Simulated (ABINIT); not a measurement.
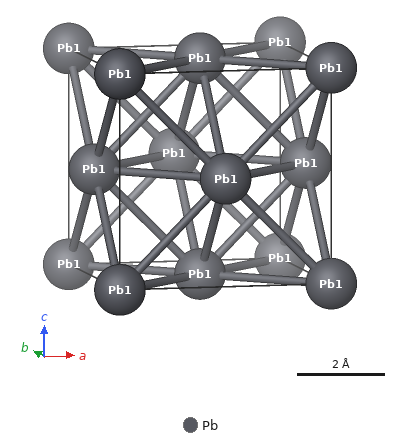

Figure 1. The structure as given in the input (ball-and-stick view of the cell 4 times as large as that of the calculation, set on its symmetry axes, seen slightly off an axis; atoms are numbered from 1 in the order of the input). An atom can appear more than once, as a periodic image. Near neighbours in the periodic cell (some may lie outside the picture): Pb has 12 Pb at 3.57 Å.

Phonon bands calculation, with input and output: Pb (part 1 of 3)

Pb (Fm-3m, 1 atom in the cell), computed with Kohn-Sham DFT of a periodic cell, PBE, PseudoDojo NC SR PBE v0.4.1 standard, no spin polarisation (ABINIT 10.8.3).

The structure derives from an entry of the Crystallography Open Database.

## Log
```
.Version 10.8.3 of ABINIT
 DATASET    1 : space group Fm -3 m (#225); Bravais cF (face-center cubic)
================================================================================
 Values of the parameters that define the memory need for DATASET  1.
     intxc =       0    ionmov =       0      iscf =       7    lmnmax =       6
     lnmax =       6     mgfft =      36  mpssoang =       3    mqgrid =    3001
     natom =       1  nloc_mem =       1    nspden =       1   nspinor =       1
    nsppol =       1      nsym =      48    n1xccc =    2501    ntypat =       1
    occopt =       4   xclevel =       2
       mpw =        1564          nfft =       46656          nkpt =          29
================================================================================
================================================================================

 DATASET    2 : space group Fm -3 m (#225); Bravais cF (face-center cubic)
================================================================================
 Values of the parameters that define the memory need for DATASET  2 (RF).
     intxc =       0      iscf =       7    lmnmax =       6     lnmax =       6
     mgfft =      36  mpssoang =       3    mqgrid =    3001     natom =       1
  nloc_mem =       1    nspden =       1   nspinor =       1    nsppol =       1
      nsym =      48    n1xccc =    2501    ntypat =       1    occopt =       4
   xclevel =       2
      nfft =       46656          nkpt =         260
================================================================================
================================================================================

 DATASET    3 : space group Fm -3 m (#225); Bravais cF (face-center cubic)
================================================================================
 Values of the parameters that define the memory need for DATASET  3 (RF).
     intxc =       0      iscf =       7    lmnmax =       6     lnmax =       6
     mgfft =      36  mpssoang =       3    mqgrid =    3001     natom =       1
  nloc_mem =       1    nspden =       1   nspinor =       1    nsppol =       1
      nsym =      48    n1xccc =    2501    ntypat =       1    occopt =       4
   xclevel =       2
      nfft =       46656          nkpt =         512
================================================================================
================================================================================

 DATASET    4 : space group Fm -3 m (#225); Bravais cF (face-center cubic)
================================================================================
 Values of the parameters that define the memory need for DATASET  4 (RF).
     intxc =       0      iscf =       7    lmnmax =       6     lnmax =       6
     mgfft =      36  mpssoang =       3    mqgrid =    3001     natom =       1
  nloc_mem =       1    nspden =       1   nspinor =       1    nsppol =       1
      nsym =      48    n1xccc =    2501    ntypat =       1    occopt =       4
   xclevel =       2
      nfft =       46656          nkpt =         512
================================================================================
================================================================================

--------------------------------------------------------------------------------
------------- Echo of variables that govern the present computation ------------
--------------------------------------------------------------------------------
 -outvars: echo values of preprocessed input variables --------
            acell      1.0000000000E+00  1.0000000000E+00  1.0000000000E+00 Bohr
              amu      2.07200000E+02
          chkprim           0
      chksymtnons           0
             ecut      2.80000000E+01 Hartree
           ecutsm      5.00000000E-01 Hartree
           getwfk1          0
           getwfk2          1
           getwfk3          1
           getwfk4          1
                       outvar_i_n : Printing only first  50 k-points.
              ixc          11
           jdtset        1    2    3    4
                       outvar_i_n : Printing only first  50 k-points.
           kptopt1          1
           kptopt2          2
           kptopt3          3
           kptopt4          3
         kptrlatt        8    0    0      0    8    0      0    0    8
          kptrlen      5.40246278E+01
            natom           1
            nband1         15
            nband2         15
            nband3         15
            nband4         15
           nbdbuf1          4
           nbdbuf2          2
           nbdbuf3          2
           nbdbuf4          2
           ndtset           4
            ngfft          36      36      36
             nkpt1         29
             nkpt2        260
             nkpt3        512
             nkpt4        512
            nline1          6
            nline2          4
            nline3          4
            nline4          4
             nqpt1          0
             nqpt2          1
             nqpt3          1
             nqpt4          1
            nstep          80
             nsym          48
           ntypat           1
                       prtocc : prtvol=0, do not print more k-points.
                       prtocc : prtvol=0, do not print more k-points.
                       prtocc : prtvol=0, do not print more k-points.
           occopt           4
        optdriver1          0
        optdriver2          1
        optdriver3          1
        optdriver4          1
           prtden           0
        prtebands           0
           prteig           0
            prtwf1          1
            prtwf2          0
            prtwf3          0
            prtwf4          0
              qpt1     0.00000000E+00  0.00000000E+00  0.00000000E+00
              qpt2     0.00000000E+00  0.00000000E+00  0.00000000E+00
              qpt3     5.00000000E-01  0.00000000E+00  0.00000000E+00
              qpt4     5.00000000E-01  5.00000000E-01  0.00000000E+00
           rfphon1          0
           rfphon2          1
           rfphon3          1
           rfphon4          1
            rprim      0.0000000000E+00  4.7751475837E+00  4.7751475837E+00
                       4.7751475837E+00  0.0000000000E+00  4.7751475837E+00
                       4.7751475837E+00  4.7751475837E+00  0.0000000000E+00
          spgroup         225
           tolsym      1.00000000E-06
           tolvrs1     1.00000000E-15
           tolvrs2     1.00000000E-09
           tolvrs3     1.00000000E-09
           tolvrs4     1.00000000E-09
           tolwfr1     1.00000000E-14
           tolwfr2     0.00000000E+00
           tolwfr3     0.00000000E+00
           tolwfr4     0.00000000E+00
           tsmear      4.99790782E-03 Hartree
            typat      1
                       outvars : Printing only first  50 k-points.
            znucl       82.00000

================================================================================

 chkinp: Checking input parameters for consistency, jdtset=   1.

 chkinp: Checking input parameters for consistency, jdtset=   2.

 chkinp: Checking input parameters for consistency, jdtset=   3.

 chkinp: Checking input parameters for consistency, jdtset=   4.

================================================================================
== DATASET  1 ==================================================================

--- !DatasetInfo
iteration_state: {dtset: 1, }
dimensions: {natom: 1, nkpt: 29, mband: 15, nsppol: 1, nspinor: 1, nspden: 1, mpw: 1564, }
cutoff_energies: {ecut:  28.0, pawecutdg:  -1.0, }
electrons: {nelect:   1.40000000E+01, charge:   0.00000000E+00, occopt:   4.00000000E+00, tsmear:   4.99790782E-03, }
meta: {optdriver: 0, ionmov: 0, optcell: 0, iscf: 7, paral_kgb: 0, }
...

 Exchange-correlation functional for the present dataset will be:
  GGA: Perdew-Burke-Ernzerhof functional - ixc=11
  J.P.Perdew, K.Burke, M.Ernzerhof, PRL 77, 3865 (1996)

 Real(R)+Recip(G) space primitive vectors, cartesian coordinates (Bohr,Bohr^-1):
 R(1)=  0.0000000  4.7751476  4.7751476  G(1)= -0.1047088  0.1047088  0.1047088
 R(2)=  4.7751476  0.0000000  4.7751476  G(2)=  0.1047088 -0.1047088  0.1047088
 R(3)=  4.7751476  4.7751476  0.0000000  G(3)=  0.1047088  0.1047088 -0.1047088
 Unit cell volume ucvol=  2.1776616E+02 bohr^3
 Angles (23,13,12)=  6.00000000E+01  6.00000000E+01  6.00000000E+01 degrees

 getcut: wavevector=  0.0000  0.0000  0.0000  ngfft=  36  36  36
         ecut(hartree)=     28.000   => boxcut(ratio)=   2.23798

 getcut : COMMENT -
  Note that boxcut > 2.2 ; recall that boxcut=Gcut(box)/Gcut(sphere) = 2
  is sufficient for exact treatment of convolution.
  Such a large boxcut is a waste : you could raise ecut
  e.g. ecut=   35.059940 Hartrees makes boxcut=2

--- Pseudopotential description ------------------------------------------------
- pspini: atom type   1  psp file is ./Pb.upf
  82.00000  14.00000  171031                  znucl, zion, pspdat
12 -101130 2 -1 1678                          pspcod,pspxc,lmax,lloc,mmax
     nproj     2     2     2

   6.23237973E+02                                ecore*ucvol(ha*bohr**3)
--------------------------------------------------------------------------------

================================================================================

--- !BeginCycle
iteration_state: {dtset: 1, }
solver: {iscf: 7, nstep: 80, nline: 6, wfoptalg: 0, }
tolerances: {tolwfr: 1.00E-14, tolvrs: 1.00E-15, }
...

     iter   Etot(hartree)      deltaE(h)  residm     vres2
 ETOT  1  -70.368546534953    -7.037E+01 2.575E-02 3.788E+00
 ETOT  2  -70.383157298563    -1.461E-02 1.142E-07 7.638E-01
 ETOT  3  -70.383307684269    -1.504E-04 4.203E-06 1.202E-02
 ETOT  4  -70.383309144552    -1.460E-06 6.087E-08 1.479E-04
 ETOT  5  -70.383309155386    -1.083E-08 1.477E-09 5.148E-06
 ETOT  6  -70.383309155731    -3.445E-10 7.339E-11 1.237E-07
 ETOT  7  -70.383309155738    -7.645E-12 1.570E-12 8.753E-09
 ETOT  8  -70.383309155741    -3.027E-12 4.875E-14 6.204E-12
 ETOT  9  -70.383309155742    -5.684E-14 7.830E-15 2.581E-14
 ETOT 10  -70.383309155740     1.606E-12 7.831E-15 8.048E-16

 At SCF step   10  max residual=  7.83E-15 < tolwfr=  1.00E-14 AND vres2   =  8.05E-16 < tolvrs=  1.00E-15 =>converged.

 Cartesian components of stress tensor (hartree/bohr^3)
  sigma(1 1)=  1.32308127E-05  sigma(3 2)=  0.00000000E+00
  sigma(2 2)=  1.32308127E-05  sigma(3 1)=  0.00000000E+00
  sigma(3 3)=  1.32308127E-05  sigma(2 1)=  0.00000000E+00

--- !ResultsGS
iteration_state: {dtset: 1, }
comment   : Summary of ground state results
lattice_vectors:
- [  0.0000000,   4.7751476,   4.7751476, ]
- [  4.7751476,   0.0000000,   4.7751476, ]
- [  4.7751476,   4.7751476,   0.0000000, ]
lattice_lengths: [   6.75308,    6.75308,    6.75308, ]
lattice_angles: [ 60.000,  60.000,  60.000, ] # degrees, (23, 13, 12)
lattice_volume:   2.1776616E+02
convergence: {deltae:  1.606E-12, res2:  8.048E-16, residm:  7.831E-15, diffor: null, }
etotal    :  -7.03833092E+01
entropy   :   0.00000000E+00
fermie    :   1.74299303E-01
cartesian_stress_tensor: # hartree/bohr^3
- [  1.32308127E-05,   0.00000000E+00,   0.00000000E+00, ]
- [  0.00000000E+00,   1.32308127E-05,   0.00000000E+00, ]
- [  0.00000000E+00,   0.00000000E+00,   1.32308127E-05, ]
pressure_GPa:  -3.8926E-01
xred      :
- [  0.0000E+00,   0.0000E+00,   0.0000E+00, Pb]
cartesian_forces: # hartree/bohr
- [ -0.00000000E+00,  -0.00000000E+00,  -0.00000000E+00, ]
force_length_stats: {min:   0.00000000E+00, max:   0.00000000E+00, mean:   0.00000000E+00, }
...

 Integrated electronic density in atomic spheres:
 ------------------------------------------------
 Atom  Sphere_radius  Integrated_density
    1        2.00000         10.02683657
================================================================================

 ----iterations are completed or convergence reached----

 Mean square residual over all n,k,spin=   46.531E-17; max=  78.313E-16
 reduced coordinates (array xred) for    1 atoms
       0.000000000000      0.000000000000      0.000000000000
 rms dE/dt=  0.0000E+00; max dE/dt=  0.0000E+00; dE/dt below (all hartree)
    1       0.000000000000      0.000000000000      0.000000000000

 cartesian coordinates (angstrom) at end:
    1      0.00000000000000     0.00000000000000     0.00000000000000

 cartesian forces (hartree/bohr) at end:
    1     -0.00000000000000    -0.00000000000000    -0.00000000000000
 frms,max,avg= 0.0000000E+00 0.0000000E+00   0.000E+00  0.000E+00  0.000E+00 h/b

 cartesian forces (eV/Angstrom) at end:
    1     -0.00000000000000    -0.00000000000000    -0.00000000000000
 frms,max,avg= 0.0000000E+00 0.0000000E+00   0.000E+00  0.000E+00  0.000E+00 e/A
 length scales=  1.000000000000  1.000000000000  1.000000000000 bohr
              =  0.529177210544  0.529177210544  0.529177210544 angstroms
 Fermi (or HOMO) energy (hartree) =   0.17430   Average Vxc (hartree)=  -0.37437
 Eigenvalues (hartree) for nkpt=  29  k points:
 kpt#   1, nband= 15, wtk=  0.00195, kpt=  0.0000  0.0000  0.0000 (reduced coord)
  -0.44538   -0.44538   -0.44538   -0.44117   -0.44117   -0.23609    0.43602    0.43602
   0.43602    0.54866    0.56814    0.62350    0.62350    0.62350    0.72299
      occupation numbers for kpt#   1
   2.00000    2.00000    2.00000    2.00000    2.00000    2.00000    0.00000    0.00000
   0.00000    0.00000    0.00000    0.00000    0.00000    0.00000    0.00000
 prteigrs : prtvol=0 or 1, do not print more k-points.

--- !EnergyTerms
iteration_state     : {dtset: 1, }
comment             : Components of total free energy in Hartree
kinetic             :  3.44841246127655E+01
hartree             :  1.31270635670924E+01
xc                  : -1.99803510101819E+01
Ewald energy        : -4.70473922938947E+01
psp_core            :  2.86195970240595E+00
local_psp           : -3.94311275225811E+01
non_local_psp       : -1.43976898030507E+01
internal            : -7.03834127474445E+01
'-kT*entropy'       :  1.03591704597355E-04
total_energy        : -7.03833091557399E+01
total_energy_eV     : -1.91522741070713E+03
band_energy         : -4.43678039729336E+00
...

 Cartesian components of stress tensor (hartree/bohr^3)
  sigma(1 1)=  1.32308127E-05  sigma(3 2)=  0.00000000E+00
  sigma(2 2)=  1.32308127E-05  sigma(3 1)=  0.00000000E+00
  sigma(3 3)=  1.32308127E-05  sigma(2 1)=  0.00000000E+00

-Cartesian components of stress tensor (GPa)         [Pressure= -3.8926E-01 GPa]
- sigma(1 1)=  3.89263949E-01  sigma(3 2)=  0.00000000E+00
- sigma(2 2)=  3.89263949E-01  sigma(3 1)=  0.00000000E+00
- sigma(3 3)=  3.89263949E-01  sigma(2 1)=  0.00000000E+00

================================================================================
== DATASET  2 ==================================================================

--- !DatasetInfo
iteration_state: {dtset: 2, }
dimensions: {natom: 1, nkpt: 260, mband: 15, nsppol: 1, nspinor: 1, nspden: 1, mpw: 1572, }
cutoff_energies: {ecut:  28.0, pawecutdg:  -1.0, }
electrons: {nelect:   1.40000000E+01, charge:   0.00000000E+00, occopt:   4.00000000E+00, tsmear:   4.99790782E-03, }
meta: {optdriver: 1, rfphon: 1, }
...

 mkfilename : getwfk/=0, take file _WFK from output of DATASET   1.

 Exchange-correlation functional for the present dataset will be:
  GGA: Perdew-Burke-Ernzerhof functional - ixc=11
  J.P.Perdew, K.Burke, M.Ernzerhof, PRL 77, 3865 (1996)

 Real(R)+Recip(G) space primitive vectors, cartesian coordinates (Bohr,Bohr^-1):
 R(1)=  0.0000000  4.7751476  4.7751476  G(1)= -0.1047088  0.1047088  0.1047088
 R(2)=  4.7751476  0.0000000  4.7751476  G(2)=  0.1047088 -0.1047088  0.1047088
 R(3)=  4.7751476  4.7751476  0.0000000  G(3)=  0.1047088  0.1047088 -0.1047088
 Unit cell volume ucvol=  2.1776616E+02 bohr^3
 Angles (23,13,12)=  6.00000000E+01  6.00000000E+01  6.00000000E+01 degrees
 setup1 : take into account q-point for computing boxcut.

 getcut: wavevector=  0.0000  0.0000  0.0000  ngfft=  36  36  36
         ecut(hartree)=     28.000   => boxcut(ratio)=   2.23798

 getcut : COMMENT -
  Note that boxcut > 2.2 ; recall that boxcut=Gcut(box)/Gcut(sphere) = 2
  is sufficient for exact treatment of convolution.
  Such a large boxcut is a waste : you could raise ecut
  e.g. ecut=   35.059940 Hartrees makes boxcut=2

--------------------------------------------------------------------------------

 ==>  initialize data related to q vector <==

 The list of irreducible perturbations for this q vector is:
    1)    idir= 1    ipert=   1

================================================================================

 The perturbation idir=   2  ipert=   1 is
 symmetric of a previously calculated perturbation.
 So, its SCF calculation is not needed.

 The perturbation idir=   3  ipert=   1 is
 symmetric of a previously calculated perturbation.
 So, its SCF calculation is not needed.

--------------------------------------------------------------------------------
 Perturbation wavevector (in red.coord.)   0.000000  0.000000  0.000000
 Perturbation : displacement of atom   1   along direction   1
 Found     4 symmetries that leave the perturbation invariant.
 symkpt : the number of k-points, thanks to the symmetries,
 is reduced to    95 .

--------------------------------------------------------------------------------
```
